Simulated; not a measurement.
# CH8AlNSi: single-point calculation

System: CH8AlNSi.
Method: RKS PBE0-D4/def2-TZVPP.

The geometry is the reactant side of a reaction. The reaction was set up to form Si2–H4 and to break Al1–Si2 and N3–H4 (atoms counted from 1 in the order of the input); sticks are drawn by distance alone. The geometry comes from this level: PBE0-D4/def2-TZVP.

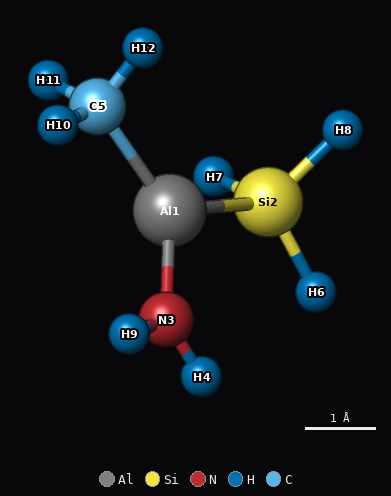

Figure 1. The input geometry (ball-and-stick view, seen at a tilt; atoms are numbered from 1 in the order of the input). Sticks mark near contacts. Bond lengths as drawn: Al–C 1.95 Å, Al–N 1.77 Å, Al–Si 2.46 Å, C–H 1.09 Å, H–N 1.01 Å and H–Si 1.49 Å.

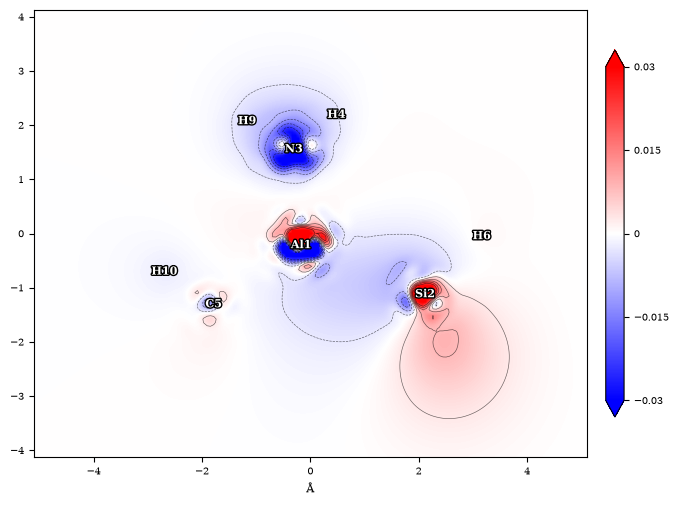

Figure 2. One frontier orbital on the plane of atoms Al1, C5 and H10 (values in Å⁻³ᐟ²; the overall sign is arbitrary). The LUMO, at −0.75 eV. It lies mainly on Al1 (55 %) and Si2 (20 %).

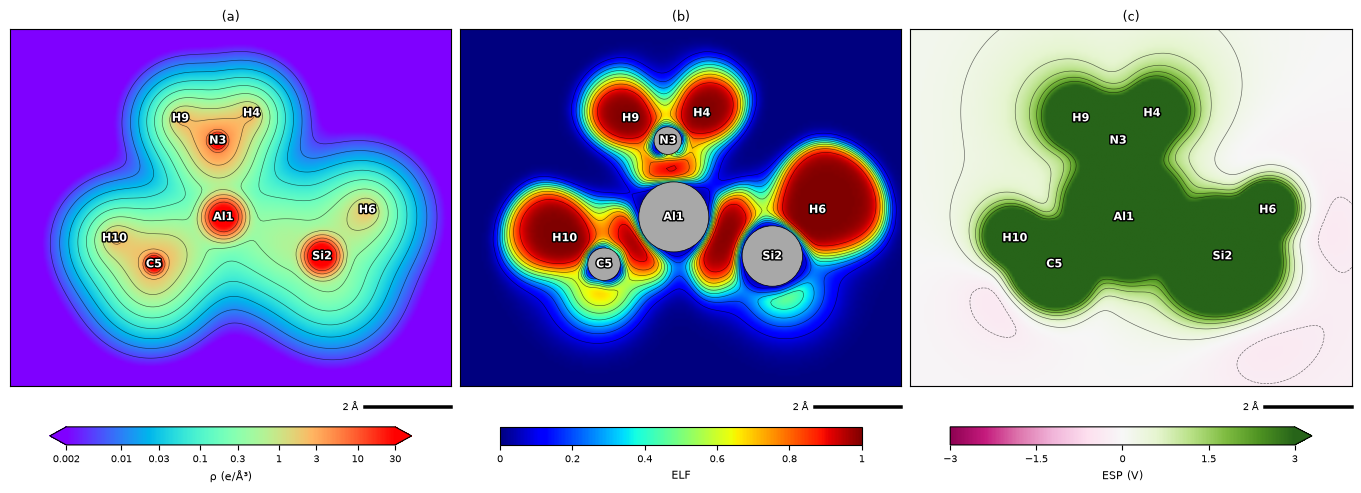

Figure 3. (a) total electron density; (b) ELF; (c) molecular electrostatic potential on the plane of atoms Al1, C5 and H10. Grey discs, where drawn, cover atomic cores. The section cuts through Al, Si, N, H and C sites. Al–N (1.77 Å): ρ is about 0.86 e/Å³ halfway; the ELF peaks at about 0.90 in the valence shell of N, 0.7 Å from its nucleus, and is about 0.65 at the midpoint. C–Al (1.95 Å): ρ at the midpoint is about 0.72 e/Å³; the ELF peaks at about 0.95 between the atoms, which marks a shared but strongly polarised pair. Al–Si (2.46 Å): ρ at the midpoint is about 0.5 e/Å³; the ELF peaks at about 1 between the atoms, as expected for localised, shared-pair bonding. C–H (1.09 Å): ρ is about 1.9 e/Å³ halfway; the ELF climbs to about 1 towards the hydrogen (a covalent bond by its length).

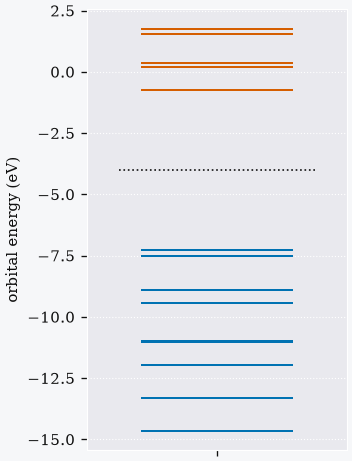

Figure 4. Orbital energies near the frontier; the dotted line parts filled from empty levels, and levels within 0.02 eV of each other stand side by side. Highest filled −7.25 eV, lowest empty −0.75 eV, 6.50 eV apart.

The input that produced these results follows, with the program's output.

Input
```yaml
crystal:
  periodic: [false, false, false]
  atoms:
    - {symbol: Al, position_ang: [-0.287766, 0.052903, -0.161809]}
    - {symbol: Si, position_ang: [1.657851, -1.266104, 0.547906]}
    - {symbol: N, position_ang: [-1.444167, -0.770301, -1.220907]}
    - {symbol: H, position_ang: [-1.349784, -1.721603, -1.538441]}
    - {symbol: C, position_ang: [-0.610953, 1.903251, 0.368206]}
    - {symbol: H, position_ang: [1.644482, -2.654009, -0.000994]}
    - {symbol: H, position_ang: [2.942729, -0.641720, 0.113083]}
    - {symbol: H, position_ang: [1.736144, -1.389625, 2.033989]}
    - {symbol: H, position_ang: [-2.287218, -0.362986, -1.593735]}
    - {symbol: H, position_ang: [-1.528502, 2.307921, -0.067244]}
    - {symbol: H, position_ang: [0.217588, 2.550516, 0.063351]}
    - {symbol: H, position_ang: [-0.690504, 1.991758, 1.456495]}
basis:
  gaussian: {orbitals: def2-TZVPP}
hamiltonian: {xc: pbe0, dispersion: d4}
output: {orbitals: {seedname: orbitals}}
```

Launch command:
```bash
dft run in.yaml --threads 4 --pin off --events-out ev --progress --plain --max-ram 9574MiB
```

What the program printed
```
Functional definition: PBE0
  name "PBE0"
  cite "Adamo & Barone, J. Chem. Phys. 110, 6158 (1999) doi:10.1063/1.478522"
  cite "Perdew, Burke & Ernzerhof, Phys. Rev. Lett. 77, 3865 (1996) doi:10.1103/PhysRevLett.77.3865"
  parent pbe
  parameter a = 0.25
  parameter kappa = 0.804
  parameter beta = 0.06672455060314922
  exchange = (1 - a)*pbe_x(kappa = kappa, mu = beta*pi^2/3) + a*exact_x
  correlation = pbe_c(beta = beta)
1398 factors; their error is unknown
mean field evaluation 1: about -17112.4267 eV, gradient 7.9e1 eV
mean field evaluation 2: about -17092.5007 eV, gradient 1.1e2 eV
mean field evaluation 4: about -17124.9363 eV, gradient 8.4e0 eV
mean field evaluation 8: about -17125.1218 eV, gradient 3.0e-1 eV
mean field evaluation 16: about -17125.1219 eV, gradient 1.4e-5 eV
mean field -17125.12190001 eV, -629.3366220008 hartree, gradient 1.4e-5 eV, S^2 0.000000; 0 other end points of the search recorded, 0 dependent functions left out
reference -17125.12193768 eV, -629.3366233852 hartree; 24, 24 occupied and 234, 234 virtual orbitals, 1398 factors
Total energy: -17125.30504039 eV, -629.3433522858 hartree
```

Key numbers

- outcome: converged
- total energy: −17125.3050 eV
- mean-field energy: −17125.1219 eV
- dispersion energy: −0.1831 eV
- SCF solution under orbital rotations: stable
- HOMO: −7.25 eV
- LUMO: −0.75 eV
- hardware: 4 threads of Intel Xeon @ 2.50GHz, 180 GiB of memory available, shared host
- wall time: 6 s (CPU time 18 s)
- peak memory: 0.6 GiB
